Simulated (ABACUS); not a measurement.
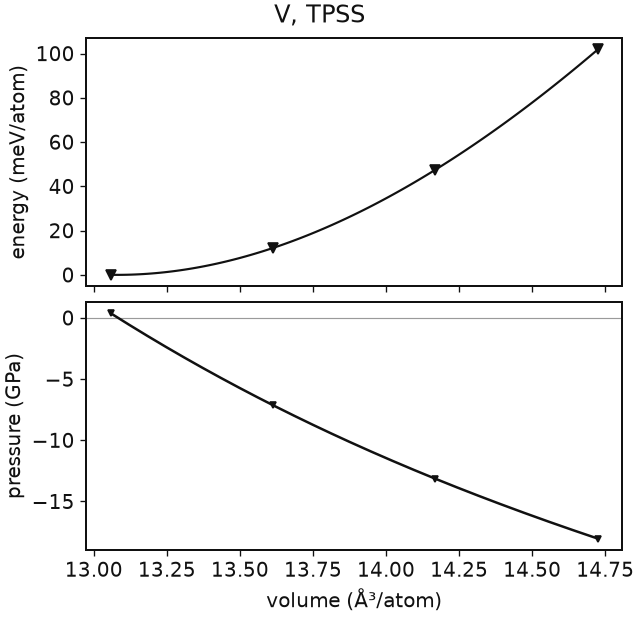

Plotted: energy and pressure against volume for V, space group Im-3m (No. 229).

Starting cell:
```
CELL_PARAMETERS angstrom
-1.51435 1.51435 1.51435
1.51435 -1.51435 1.51435
1.51435 1.51435 -1.51435
ATOMIC_POSITIONS crystal
V 0.00000 0.00000 0.00000
```

Calculation (ABACUS 3.10.1): DFT in plane waves or numerical atomic orbitals with pseudopotentials, collinear spins; energies at scaled volumes of the given cell, shape and fractions fixed, counted from the fit's minimum, third-order Birch-Murnaghan fit. Level: TPSS, collinear spin.

k mesh 8×8×8; occupations Fermi–Dirac; smearing width 0.05 eV; potentials SG15 ONCV 1.2 PBE; wave cutoff 1320 eV; density cutoff 5279 eV; program settings basis pw.

What equilibrium volume and bulk modulus follow from the curve?

A third-order Birch–Murnaghan fit gives V0 = 13.08 Å³/atom, B0 = 191 GPa and B′ = 3.8.

Read off the course of the pressure.

It falls from 0.38 GPa at volume 13.06 Å³/atom to −18.04 GPa at 14.72 Å³/atom, and changes sign near 13.09 Å³/atom.

Note: coarse k mesh; the fit and the printed pressures don't fully agree, or the minimum lies near the end of the range.

Time and hardware: 5 timed runs behind this (TPSS equation of state) took 8.4 to 40 s of wall time each (median 10 s), on 4 MPI ranks of Intel Xeon 6975P-C (Granite Rapids). Launch command: `OMP_NUM_THREADS=1 mpirun -np 4 abacus > log`. The hosts were shared with other jobs, which can slow a run.
